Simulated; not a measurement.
# C₈H₁₀O: single points with varied inputs

How do the results and run time of C₈H₁₀O respond when the settings are drawn wide?

The runs use an electronic-structure code, Gaussian basis; the settings change from run to run.

### Step 1. The molecule

The structure was relaxed beforehand with PBE0-D4 in a triple-zeta def2 set.

19 atoms, charge 0, spin multiplicity 1.

Atoms are counted from 1 here; the program's logs count them from 0.

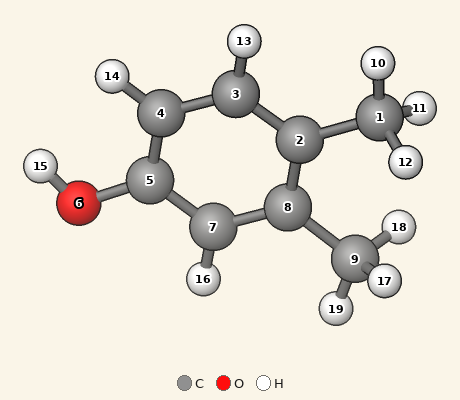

The structure; carbon grey, oxygen red, hydrogen white; atoms are numbered from 1 in the order of the file.

### Step 2. B97/cc-pVTZ-DK

Set apart from the defaults: relativity set to none.

Contents of in.yaml:

```yaml
crystal:
  periodic: [false, false, false]
  atoms:
    - {symbol: C, position_ang: [2.029743, -1.075244, 0.284037]}
    - {symbol: C, position_ang: [0.828188, -0.283003, -0.129570]}
    - {symbol: C, position_ang: [0.837706, 0.457378, -1.302616]}
    - {symbol: C, position_ang: [-0.259842, 1.200449, -1.710667]}
    - {symbol: C, position_ang: [-1.402896, 1.206945, -0.927423]}
    - {symbol: O, position_ang: [-2.518283, 1.908613, -1.257968]}
    - {symbol: C, position_ang: [-1.431628, 0.472218, 0.250473]}
    - {symbol: C, position_ang: [-0.333400, -0.270052, 0.657152]}
    - {symbol: C, position_ang: [-0.394115, -1.052568, 1.932130]}
    - {symbol: H, position_ang: [2.836839, -0.966049, -0.441638]}
    - {symbol: H, position_ang: [1.801847, -2.142327, 0.371357]}
    - {symbol: H, position_ang: [2.411618, -0.754814, 1.258523]}
    - {symbol: H, position_ang: [1.730286, 0.455918, -1.920065]}
    - {symbol: H, position_ang: [-0.223082, 1.770711, -2.634231]}
    - {symbol: H, position_ang: [-2.365787, 2.368263, -2.087925]}
    - {symbol: H, position_ang: [-2.334936, 0.489708, 0.850064]}
    - {symbol: H, position_ang: [0.378088, -0.727558, 2.636059]}
    - {symbol: H, position_ang: [-0.227058, -2.119140, 1.753682]}
    - {symbol: H, position_ang: [-1.363249, -0.939449, 2.418626]}
basis:
  gaussian: {orbitals: cc-pVTZ-DK}
hamiltonian: {xc: {name: B97}, pseudopotentials: {relativity: none}}
output: {forces: true}
```

Run with:

```console
$ dft run in.yaml --threads 2 --pin off --events-out ev --progress --plain --max-ram 22528MiB --backend cuda --devices 0, --max-vram 18GiB
```

What it wrote, cut to the lines that bear on the results:

```text
Functional definition: B97
  name "B97"
  cite "Becke, J. Chem. Phys. 107, 8554 (1997) doi:10.1063/1.475007"
[...]
      + integral(e_c_pw_opposite_spin*poly(b97_u_opposite, cos0, cos1, cos2))
2087 factors; their error is unknown
[...]
mean field -10506.22828047 eV, -386.0967679300 hartree, gradient 4.1e-5 eV, S^2 0.000000; 0 other end points of the search recorded, 0 dependent functions left out
[...]
reference -10506.22831105 eV, -386.0967690539 hartree; 33, 33 occupied and 377, 377 virtual orbitals, 2087 factors
WARN: the results are in doubt because the basis set is contracted for relativity, which is off
Total energy: -10506.22831105 eV, -386.0967690539 hartree
Atom 0 at     2.029743    -1.075244     0.284037 Å, force     0.259055    -0.149461     0.053140 eV/Å
Atom 1 at     0.828188    -0.283003    -0.129570 Å, force     0.035299    -0.012457    -0.000702 eV/Å
Atom 2 at     0.837706     0.457378    -1.302616 Å, force     0.251716     0.020861    -0.205323 eV/Å
Atom 3 at    -0.259842     1.200449    -1.710667 Å, force     0.053703     0.149899    -0.276368 eV/Å
Atom 4 at    -1.402896     1.206945    -0.927423 Å, force    -0.029502     0.040868    -0.037930 eV/Å
Atom 5 at    -2.518283     1.908613    -1.257968 Å, force    -0.320063     0.182730    -0.066476 eV/Å
Atom 6 at    -1.431628     0.472218     0.250473 Å, force    -0.259828    -0.005181     0.185401 eV/Å
Atom 7 at    -0.333400    -0.270052     0.657152 Å, force    -0.018827    -0.013331     0.028042 eV/Å
Atom 8 at    -0.394115    -1.052568     1.932130 Å, force    -0.041714    -0.148444     0.266335 eV/Å
Atom 9 at     2.836839    -0.966049    -0.441638 Å, force     0.037487    -0.010538    -0.009580 eV/Å
Atom 10 at     1.801847    -2.142327     0.371357 Å, force     0.016075    -0.041317     0.004112 eV/Å
Atom 11 at     2.411618    -0.754814     1.258523 Å, force     0.033243    -0.000979     0.028933 eV/Å
Atom 12 at     1.730286     0.455918    -1.920065 Å, force     0.012727     0.006374    -0.018981 eV/Å
Atom 13 at    -0.223082     1.770711    -2.634231 Å, force     0.000044     0.011063    -0.018046 eV/Å
Atom 14 at    -2.365787     2.368263    -2.087925 Å, force    -0.001589     0.016995    -0.025907 eV/Å
Atom 15 at    -2.334936     0.489708     0.850064 Å, force    -0.015109     0.005109     0.002838 eV/Å
Atom 16 at     0.378088    -0.727558     2.636059 Å, force     0.013091    -0.002204     0.042193 eV/Å
Atom 17 at    -0.227058    -2.119140     1.753682 Å, force    -0.004244    -0.039756     0.017050 eV/Å
Atom 18 at    -1.363249    -0.939449     2.418626 Å, force    -0.021564    -0.010232     0.031268 eV/Å
Dipole moment:     0.158569     0.016861    -0.136561 e Å
In doubt: the basis set is contracted for relativity, which is off
```

Wall time 3.2 s (1 × H100 (card shared with other runs) with 2 threads of AMD EPYC 7R13, shared host); peak host memory 0.96 GiB.

Largest force 0.374 eV/Å, dipole 1.01 D. The log holds a warning on this run.

### Step 3. wPBEh/cc-pVTZ

This run has multiplicity 3, restricted open-shell orbitals, the search for lower states set to off.

in.yaml, as its differences from that of step 2:

```diff
@@ -23,4 +23,6 @@
 basis:
-  gaussian: {orbitals: cc-pVTZ-DK}
-hamiltonian: {xc: {name: B97}, pseudopotentials: {relativity: none}}
+  gaussian: {orbitals: cc-pVTZ}
+magnetization: {spin_polarized: false, initial_magnetization: 2}
+hamiltonian: {xc: {name: wPBEh}}
+scf: {lower_state_search: off}
 output: {forces: true}
```

The command is unchanged.

What it wrote:

```text
Functional definition: wPBEh
  name "wPBEh"
  cite "Heyd, Scuseria & Ernzerhof, J. Chem. Phys. 118, 8207 (2003) doi:10.1063/1.1564060"
  cite "Krukau, Vydrov, Izmaylov & Scuseria, J. Chem. Phys. 125, 224106 (2006) doi:10.1063/1.2404663"
  cite "Heyd & Scuseria, J. Chem. Phys. 120, 7274 (2004) doi:10.1063/1.1668634"
  cite "Ernzerhof & Perdew, J. Chem. Phys. 109, 3313 (1998) doi:10.1063/1.476928"
  cite "Perdew, Burke & Ernzerhof, Phys. Rev. Lett. 77, 3865 (1996) doi:10.1103/PhysRevLett.77.3865"
  parent pbe
  parameter a = 0.25
  parameter omega = 0.11/bohr
  exchange = wpbe_x - a*pbe_x_sr(omega) + a*exact_x_sr(omega)
  correlation = pbe_c
these checks for a lower state are left out or cut short: stability, starts, cluster_reference, orbital_swaps, neighbouring_geometries, increment
2151 factors; their error is unknown
147 factors; integrals over basis functions are off by at most 2.7e-7 eV
mean field evaluation 1: about -10478.7529 eV, gradient 8.0e1 eV
mean field evaluation 2: about -10454.8387 eV, gradient 1.1e2 eV
mean field evaluation 4: about -10493.9897 eV, gradient 1.4e1 eV
mean field evaluation 8: about -10494.4318 eV, gradient 1.2e0 eV
mean field evaluation 16: about -10494.4515 eV, gradient 1.0e-1 eV
mean field evaluation 32: about -10494.4366 eV, gradient 1.0e-4 eV
mean field -10494.43659508 eV, -385.6634314845 hartree, gradient 4.4e-6 eV, S^2 2.000000; 0 other end points of the search recorded, 0 dependent functions left out
the calculation of the forces begins
reference -10494.43664213 eV, -385.6634332136 hartree; 34, 32 occupied and 376, 378 virtual orbitals, 2151 factors
Total energy: -10494.43664213 eV, -385.6634332136 hartree
Atom 0 at     2.029743    -1.075244     0.284037 Å, force    -0.050883     0.242104    -0.344816 eV/Å
Atom 1 at     0.828188    -0.283003    -0.129570 Å, force     2.192089     0.536054    -2.363231 eV/Å
Atom 2 at     0.837706     0.457378    -1.302616 Å, force     1.795599    -1.298736     0.799639 eV/Å
Atom 3 at    -0.259842     1.200449    -1.710667 Å, force     1.370518     1.262313    -2.941765 eV/Å
Atom 4 at    -1.402896     1.206945    -0.927423 Å, force    -3.292334    -0.824992     3.591002 eV/Å
Atom 5 at    -2.518283     1.908613    -1.257968 Å, force     0.880282    -0.320267    -0.108259 eV/Å
Atom 6 at    -1.431628     0.472218     0.250473 Å, force    -1.618548     1.558707    -1.332789 eV/Å
Atom 7 at    -0.333400    -0.270052     0.657152 Å, force    -1.102285    -1.203563     2.652060 eV/Å
Atom 8 at    -0.394115    -1.052568     1.932130 Å, force     0.033438     0.206971    -0.346585 eV/Å
Atom 9 at     2.836839    -0.966049    -0.441638 Å, force    -0.058757     0.017025     0.012108 eV/Å
Atom 10 at     1.801847    -2.142327     0.371357 Å, force    -0.092446     0.035355     0.061088 eV/Å
Atom 11 at     2.411618    -0.754814     1.258523 Å, force    -0.111348    -0.006559     0.033936 eV/Å
Atom 12 at     1.730286     0.455918    -1.920065 Å, force    -0.054503    -0.027416     0.080996 eV/Å
Atom 13 at    -0.223082     1.770711    -2.634231 Å, force    -0.009668    -0.042306     0.073773 eV/Å
Atom 14 at    -2.365787     2.368263    -2.087925 Å, force     0.036561     0.026913    -0.068133 eV/Å
Atom 15 at    -2.334936     0.489708     0.850064 Å, force     0.042913     0.037363    -0.088398 eV/Å
Atom 16 at     0.378088    -0.727558     2.636059 Å, force     0.020957    -0.051840     0.182553 eV/Å
Atom 17 at    -0.227058    -2.119140     1.753682 Å, force    -0.018697    -0.141074     0.122751 eV/Å
Atom 18 at    -1.363249    -0.939449     2.418626 Å, force     0.037113    -0.006053    -0.015931 eV/Å
Dipole moment:     0.172312     0.066701    -0.225005 e Å
Checks for a lower state left out: stability, starts, cluster_reference, orbital_swaps, neighbouring_geometries, increment
```

Run time: 9 s. Hardware: 1 × H100 (card shared with other runs) with 2 threads of AMD EPYC 7R13, shared host; peak host memory 1 GiB.

Largest force 4.941 eV/Å, dipole 1.40 D.

### Step 4. PBE0/cc-pVDZ

Set apart from the defaults: density fitting with cc-pVTZ-jkfit.

in.yaml, as its differences from that of step 3:

```diff
@@ -23,6 +23,4 @@
 basis:
-  gaussian: {orbitals: cc-pVTZ}
-magnetization: {spin_polarized: false, initial_magnetization: 2}
-hamiltonian: {xc: {name: wPBEh}}
-scf: {lower_state_search: off}
+  gaussian: {orbitals: cc-pVDZ, fitting: {mean_field: cc-pVTZ-jkfit}}
+hamiltonian: {xc: {name: PBE0}}
 output: {forces: true}
```

Run with:

```console
$ dft run in.yaml --threads 2 --pin off --events-out ev --progress --plain --max-ram 22528MiB --backend cpu
```

What it wrote, cut to the lines that bear on the results:

```text
Functional definition: PBE0
  name "PBE0"
  cite "Adamo & Barone, J. Chem. Phys. 110, 6158 (1999) doi:10.1063/1.478522"
  cite "Perdew, Burke & Ernzerhof, Phys. Rev. Lett. 77, 3865 (1996) doi:10.1103/PhysRevLett.77.3865"
  parent pbe
[...]
1011 factors; integrals over basis functions are off by at most 8.6e-2 eV
[...]
mean field -10494.78030602 eV, -385.6760626286 hartree, gradient 6.9e-5 eV, S^2 0.000000; 0 other end points of the search recorded, 0 dependent functions left out
[...]
reference -10494.78033484 eV, -385.6760636878 hartree; 33, 33 occupied and 143, 143 virtual orbitals, 1011 factors
Total energy: -10494.78033484 eV, -385.6760636878 hartree
Atom 0 at     2.029743    -1.075244     0.284037 Å, force    -0.138598     0.093014    -0.052517 eV/Å
Atom 1 at     0.828188    -0.283003    -0.129570 Å, force     0.201218    -0.130266     0.069650 eV/Å
[...]
Atom 9 at     2.836839    -0.966049    -0.441638 Å, force     0.221940     0.014892    -0.176233 eV/Å
Atom 10 at     1.801847    -2.142327     0.371357 Å, force    -0.043997    -0.275220     0.026701 eV/Å
Atom 11 at     2.411618    -0.754814     1.258523 Å, force     0.108055     0.072049     0.247850 eV/Å
Atom 12 at     1.730286     0.455918    -1.920065 Å, force     0.236607    -0.000037    -0.164331 eV/Å
Atom 13 at    -0.223082     1.770711    -2.634231 Å, force     0.007271     0.149475    -0.241056 eV/Å
Atom 14 at    -2.365787     2.368263    -2.087925 Å, force     0.096775     0.066145    -0.171651 eV/Å
Atom 15 at    -2.334936     0.489708     0.850064 Å, force    -0.241704     0.017622     0.140430 eV/Å
Atom 16 at     0.378088    -0.727558     2.636059 Å, force     0.191817     0.072255     0.188096 eV/Å
Atom 17 at    -0.227058    -2.119140     1.753682 Å, force     0.040819    -0.272971    -0.032065 eV/Å
Atom 18 at    -1.363249    -0.939449     2.418626 Å, force    -0.245844     0.017318     0.141790 eV/Å
Dipole moment:     0.148476     0.023750    -0.140397 e Å
```

Run time: 4.2 s. Hardware: 2 threads of AMD EPYC 7R13, shared host; peak memory 0.41 GiB.

Largest force 0.442 eV/Å, dipole 0.99 D.

### Step 5. r2SCAN50/aug-cc-pVDZ

This run has D4 dispersion.

in.yaml, as its differences from that of step 4:

```diff
@@ -23,4 +23,4 @@
 basis:
-  gaussian: {orbitals: cc-pVDZ, fitting: {mean_field: cc-pVTZ-jkfit}}
-hamiltonian: {xc: {name: PBE0}}
+  gaussian: {orbitals: aug-cc-pVDZ}
+hamiltonian: {xc: {name: r2SCAN50}, dispersion: d4}
 output: {forces: true}
```

Run with:

```console
$ dft run in.yaml --threads 2 --pin off --events-out ev --progress --plain --max-ram 22528MiB --backend cuda --devices 0, --max-vram 18GiB
```

What it wrote, cut to the lines that bear on the results:

```text
Functional definition: r2SCAN50
  name "r2SCAN50"
  cite "Bursch, Neugebauer, Ehlert & Grimme, J. Chem. Phys. 156, 134105 (2022) doi:10.1063/5.0086040"
  cite "Furness, Kaplan, Ning, Perdew & Sun, J. Phys. Chem. Lett. 11, 8208 (2020) doi:10.1021/acs.jpclett.0c02405"
  cite "Furness, Kaplan, Ning, Perdew & Sun, J. Phys. Chem. Lett. 11, 9248 (2020) doi:10.1021/acs.jpclett.0c03077"
  parent r2scan
[...]
2967 factors; integrals over basis functions are off by at most 6.8e-4 eV
[...]
mean field -10499.61433496 eV, -385.8537099157 hartree, gradient 6.6e-5 eV, S^2 0.000000; 0 other end points of the search recorded, 0 dependent functions left out
[...]
reference -10499.61435975 eV, -385.8537108267 hartree; 33, 33 occupied and 264, 264 virtual orbitals, 2967 factors
Total energy: -10499.79219797 eV, -385.8602462605 hartree
[...]
Atom 9 at     2.836839    -0.966049    -0.441638 Å, force    -0.086425    -0.003237     0.064200 eV/Å
Atom 10 at     1.801847    -2.142327     0.371357 Å, force     0.002846     0.106379    -0.020898 eV/Å
Atom 11 at     2.411618    -0.754814     1.258523 Å, force    -0.049177    -0.010273    -0.096156 eV/Å
Atom 12 at     1.730286     0.455918    -1.920065 Å, force    -0.082618     0.003395     0.051900 eV/Å
Atom 13 at    -0.223082     1.770711    -2.634231 Å, force    -0.004518    -0.051167     0.083054 eV/Å
Atom 14 at    -2.365787     2.368263    -2.087925 Å, force    -0.113626    -0.273848     0.510036 eV/Å
Atom 15 at    -2.334936     0.489708     0.850064 Å, force     0.078372     0.004216    -0.060610 eV/Å
Atom 16 at     0.378088    -0.727558     2.636059 Å, force    -0.070434    -0.010142    -0.082938 eV/Å
Atom 17 at    -0.227058    -2.119140     1.753682 Å, force    -0.019968     0.107305    -0.009845 eV/Å
Atom 18 at    -1.363249    -0.939449     2.418626 Å, force     0.091352    -0.002150    -0.058866 eV/Å
Dipole moment:     0.205562    -0.014602    -0.119618 e Å
```

Wall time 4.4 s (1 × H100 (card shared with other runs) with 2 threads of AMD EPYC 7R13, shared host); peak host memory 0.98 GiB.

Largest force 0.590 eV/Å, dipole 1.14 D.

### Step 6. PBEsol/cc-pVDZ

This run has a point charge of 0.50 e beside it.

in.yaml, as its differences from that of step 5:

```diff
@@ -23,4 +23,4 @@
 basis:
-  gaussian: {orbitals: aug-cc-pVDZ}
-hamiltonian: {xc: {name: r2SCAN50}, dispersion: d4}
+  gaussian: {orbitals: cc-pVDZ, point_charges: [{charge: 0.50, position_ang: [7.531, -0.933, -0.881]}]}
+hamiltonian: {xc: {name: PBEsol}}
 output: {forces: true}
```

Run with:

```console
$ dft run in.yaml --threads 2 --pin off --events-out ev --progress --plain --max-ram 22528MiB --backend cpu
```

What it wrote, cut to the lines that bear on the results:

```text
Functional definition: PBEsol
  name "PBEsol"
  cite "Perdew et al., Phys. Rev. Lett. 100, 136406 (2008) doi:10.1103/PhysRevLett.100.136406"
  cite "Perdew, Burke & Ernzerhof, Phys. Rev. Lett. 77, 3865 (1996) doi:10.1103/PhysRevLett.77.3865"
  parent pbesol
[...]
2155 factors; their error is unknown
[...]
mean field -10450.32508782 eV, -384.0423634928 hartree, gradient 4.9e-5 eV, S^2 0.000000; 0 other end points of the search recorded, 0 dependent functions left out
[...]
reference -10450.32512518 eV, -384.0423648654 hartree; 33, 33 occupied and 143, 143 virtual orbitals, 2155 factors
Total energy: -10450.32512518 eV, -384.0423648654 hartree
Atom 0 at     2.029743    -1.075244     0.284037 Å, force    -0.438511     0.262371    -0.104205 eV/Å
Atom 1 at     0.828188    -0.283003    -0.129570 Å, force     0.420836    -0.260711     0.132177 eV/Å
[...]
Atom 9 at     2.836839    -0.966049    -0.441638 Å, force     0.478960     0.059393    -0.451098 eV/Å
Atom 10 at     1.801847    -2.142327     0.371357 Å, force    -0.109346    -0.621345     0.074472 eV/Å
Atom 11 at     2.411618    -0.754814     1.258523 Å, force     0.220950     0.156964     0.589036 eV/Å
Atom 12 at     1.730286     0.455918    -1.920065 Å, force     0.557844    -0.005640    -0.388799 eV/Å
Atom 13 at    -0.223082     1.770711    -2.634231 Å, force     0.013416     0.343653    -0.555263 eV/Å
Atom 14 at    -2.365787     2.368263    -2.087925 Å, force     0.219471     0.391043    -0.773485 eV/Å
Atom 15 at    -2.334936     0.489708     0.850064 Å, force    -0.552692     0.019170     0.352302 eV/Å
Atom 16 at     0.378088    -0.727558     2.636059 Å, force     0.443777     0.165266     0.419626 eV/Å
Atom 17 at    -0.227058    -2.119140     1.753682 Å, force     0.101703    -0.617178    -0.080065 eV/Å
Atom 18 at    -1.363249    -0.939449     2.418626 Å, force    -0.544440     0.049224     0.296623 eV/Å
Dipole moment:    -0.016638     0.071057    -0.127248 e Å
```

It took 3.7 s on 2 threads of AMD EPYC 7R13, shared host; peak memory 0.28 GiB.

Largest force 0.974 eV/Å, dipole 0.70 D.

### Step 7. wPBEh/def2-mTZVPP

Options: a point charge of -1.00 e beside it, high accuracy.

in.yaml, as its differences from that of step 6:

```diff
@@ -23,4 +23,5 @@
 basis:
-  gaussian: {orbitals: cc-pVDZ, point_charges: [{charge: 0.50, position_ang: [7.531, -0.933, -0.881]}]}
-hamiltonian: {xc: {name: PBEsol}}
+  gaussian: {orbitals: def2-mTZVPP, point_charges: [{charge: -1.00, position_ang: [6.812, -0.417, -0.961]}]}
+hamiltonian: {xc: {name: wPBEh}}
+accuracy: high
 output: {forces: true}
```

Launched as before.

What it wrote, cut to the lines that bear on the results:

```text
Functional definition: wPBEh
  name "wPBEh"
  cite "Heyd, Scuseria & Ernzerhof, J. Chem. Phys. 118, 8207 (2003) doi:10.1063/1.1564060"
  cite "Krukau, Vydrov, Izmaylov & Scuseria, J. Chem. Phys. 125, 224106 (2006) doi:10.1063/1.2404663"
  cite "Heyd & Scuseria, J. Chem. Phys. 120, 7274 (2004) doi:10.1063/1.1668634"
  cite "Ernzerhof & Perdew, J. Chem. Phys. 109, 3313 (1998) doi:10.1063/1.476928"
  cite "Perdew, Burke & Ernzerhof, Phys. Rev. Lett. 77, 3865 (1996) doi:10.1103/PhysRevLett.77.3865"
  parent pbe
[...]
5078 factors; integrals over basis functions are off by at most 3.6e-8 eV
146 factors; integrals over basis functions are off by at most 1.1e-9 eV
[...]
mean field -10498.47631626 eV, -385.8118884999 hartree, gradient 2.8e-8 eV, S^2 0.000000; 0 other end points of the search recorded, 0 dependent functions left out
[...]
Atom 9 at     2.836839    -0.966049    -0.441638 Å, force     0.085847    -0.006257     0.088549 eV/Å
Atom 10 at     1.801847    -2.142327     0.371357 Å, force    -0.024397    -0.017139    -0.005965 eV/Å
Atom 11 at     2.411618    -0.754814     1.258523 Å, force     0.038200     0.016655    -0.042236 eV/Å
Atom 12 at     1.730286     0.455918    -1.920065 Å, force     0.026642     0.000381     0.033889 eV/Å
Atom 13 at    -0.223082     1.770711    -2.634231 Å, force     0.008792     0.017886    -0.020450 eV/Å
Atom 14 at    -2.365787     2.368263    -2.087925 Å, force     0.017739    -0.007883     0.012235 eV/Å
Atom 15 at    -2.334936     0.489708     0.850064 Å, force    -0.030393     0.009935     0.010979 eV/Å
Atom 16 at     0.378088    -0.727558     2.636059 Å, force     0.015135    -0.006833    -0.000879 eV/Å
Atom 17 at    -0.227058    -2.119140     1.753682 Å, force     0.015230    -0.009521     0.001238 eV/Å
Atom 18 at    -1.363249    -0.939449     2.418626 Å, force    -0.046713     0.005785     0.023112 eV/Å
Dipole moment:     0.512078    -0.064986    -0.159545 e Å
```

It took 33 s on 2 threads of AMD EPYC 7R13, shared host; peak memory 1.9 GiB.

Largest force 0.451 eV/Å, dipole 2.60 D.

### Step 8. B97/aug-cc-pVTZ

Options: atoms shaken by 0.03 Å, the search for lower states set to off.

Contents of in.yaml:

```yaml
crystal:
  periodic: [false, false, false]
  atoms:
    - {symbol: C, position_ang: [2.032946, -1.115571, 0.261215]}
    - {symbol: C, position_ang: [0.802646, -0.276540, -0.122680]}
    - {symbol: C, position_ang: [0.831753, 0.448536, -1.332720]}
    - {symbol: C, position_ang: [-0.274257, 1.217081, -1.696988]}
    - {symbol: C, position_ang: [-1.383281, 1.228705, -0.955514]}
    - {symbol: O, position_ang: [-2.476981, 1.928456, -1.250528]}
    - {symbol: C, position_ang: [-1.447240, 0.483416, 0.243492]}
    - {symbol: C, position_ang: [-0.344854, -0.276974, 0.670824]}
    - {symbol: C, position_ang: [-0.416839, -0.982267, 1.887103]}
    - {symbol: H, position_ang: [2.819473, -0.944290, -0.472622]}
    - {symbol: H, position_ang: [1.792541, -2.211610, 0.397825]}
    - {symbol: H, position_ang: [2.420433, -0.756044, 1.257185]}
    - {symbol: H, position_ang: [1.758137, 0.479540, -1.897264]}
    - {symbol: H, position_ang: [-0.193086, 1.807912, -2.599991]}
    - {symbol: H, position_ang: [-2.359433, 2.389400, -2.081208]}
    - {symbol: H, position_ang: [-2.333816, 0.511562, 0.874985]}
    - {symbol: H, position_ang: [0.367729, -0.682025, 2.612245]}
    - {symbol: H, position_ang: [-0.268854, -2.131515, 1.712889]}
    - {symbol: H, position_ang: [-1.345272, -0.973943, 2.456692]}
basis:
  gaussian: {orbitals: aug-cc-pVTZ}
hamiltonian: {xc: {name: B97}}
scf: {lower_state_search: off}
```

Run with:

```console
$ dft run in.yaml --threads 2 --pin off --events-out ev --progress --plain --max-ram 22528MiB --backend cuda --devices 0, --max-vram 18GiB
```

What it wrote, cut to the lines that bear on the results:

```text
Functional definition: B97
  name "B97"
  cite "Becke, J. Chem. Phys. 107, 8554 (1997) doi:10.1063/1.475007"
[...]
      + integral(e_c_pw_opposite_spin*poly(b97_u_opposite, cos0, cos1, cos2))
[...]
2435 factors; their error is unknown
[...]
mean field -10506.04299518 eV, -386.0899588213 hartree, gradient 1.0e-5 eV, S^2 0.000000; 0 other end points of the search recorded, 0 dependent functions left out
reference -10506.04304955 eV, -386.0899608192 hartree; 33, 33 occupied and 611, 611 virtual orbitals, 2435 factors
Total energy: -10506.04304955 eV, -386.0899608192 hartree
Checks for a lower state left out: stability, starts, cluster_reference, orbital_swaps, neighbouring_geometries, increment
```

Wall time 4.7 s (1 × H100 (card shared with other runs) with 2 threads of AMD EPYC 7R13, shared host); peak host memory 1.2 GiB.

(Part 1 of 2 ends here.)
